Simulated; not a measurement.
The calculation's input:

```
crystal:
  lattice:
    - [0.0, 3.918789, 3.918789]
    - [3.918789, 0.0, 3.918789]
    - [3.918789, 3.918789, 0.0]
  atoms:
    - { symbol: Mn, position: [0.5, 0.5, 0.5], spin: 4.0 }
    - { symbol: Cu, position: [0.0, 0.0, 0.0] }
    - { symbol: Pt, position: [0.5, 0.0, 0.0] }
    - { symbol: Pt, position: [0.0, 0.5, 0.5] }
    - { symbol: Pt, position: [0.0, 0.5, 0.0] }
    - { symbol: Pt, position: [0.5, 0.0, 0.5] }
    - { symbol: Pt, position: [0.0, 0.0, 0.5] }
    - { symbol: Pt, position: [0.5, 0.5, 0.0] }
magnetization:
  spin_polarized: true
basis:
  ecutwfc: 420
  fft_grid_basis: typed
kpoints:
  mp_grid: { grid: [8, 8, 8] }
hamiltonian:
  xc: pbe
  pseudopotentials: { kind: paw }
scf:
  occupations: { method: gaussian, width: 0.05 }
output:
  forces: true
  stress: true
  eigenvalues: true
  bader: true
  write_density: true
  volumetric_format: npy
  populations: true
  elf: true
```

Command:

```sh
dft run input.yaml --threads 2 --pin off --max-ram 4096MiB --backend cpu --events-out ev --progress --plain --runs-dir out
```

The picture shows the conventional cell (a = 7.84 Å, b = 7.84 Å, c = 7.84 Å, α = 90.00°, β = 90.00°, γ = 90.00°).

Space group Fm-3m; spin-polarised. Net moment 4.0 μB in the 8-atom cell of the calculation; other magnetic orders weren't tried. The cell comes from a database of computed structures, not from a measurement.

Computed with DFT PBE, scalar-relativistic, plane waves, PAW.

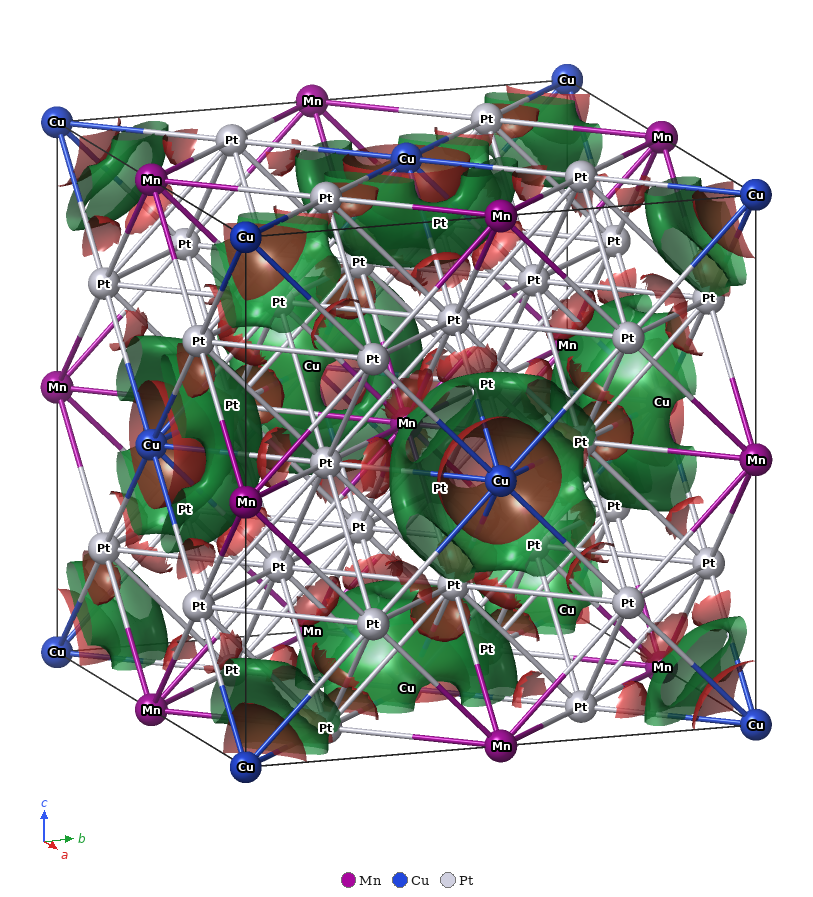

MnCuPt$_{6}$. Density of the crystal less the densities of its Cu sublattice and of the rest (Mn and Pt), each computed alone with the atoms in place (the rest with spin, the Cu sublattice with): green surfaces at +0.015 and red ones at −0.015 e/Å³, in the conventional cell seen slightly off an axis (the regions close to the nuclei are left out). Cores are masked to 0.9 Å (Mn), 0.9 Å (Cu) and 0.9 Å (Pt).

In a PAW calculation such maps are meaningful between the atoms, not at the nuclei.

### How does charge move when the Cu sublattice is put in?

Over the whole cell, outside the masked cores, the largest gain, 0.03 e/Å³, lies 1.3 Å from a copper nucleus and 1.5 Å from a platinum one, and the largest loss lies at the edge of the masked core of Pt.
- About 0.5 e is rearranged for each Cu atom.
- By Bader's partition Cu carries +0.47 e, so it gives electrons to the rest. Among metals such charges hang on how the charge between the atoms is shared out.

### How much energy binds the Cu sublattice to the rest, with both frozen?

E(crystal) − E(Cu sublattice) − E(rest) is −4.6 eV for each Cu atom (negative: bound). The references are the frozen sublattices, not the elements, so this isn't a formation energy.

Run times: 110 s (whole crystal), 81 s (the rest) and 12 s (sublattice Cu), on 2 threads of Arm Neoverse N1, with other jobs on the host.
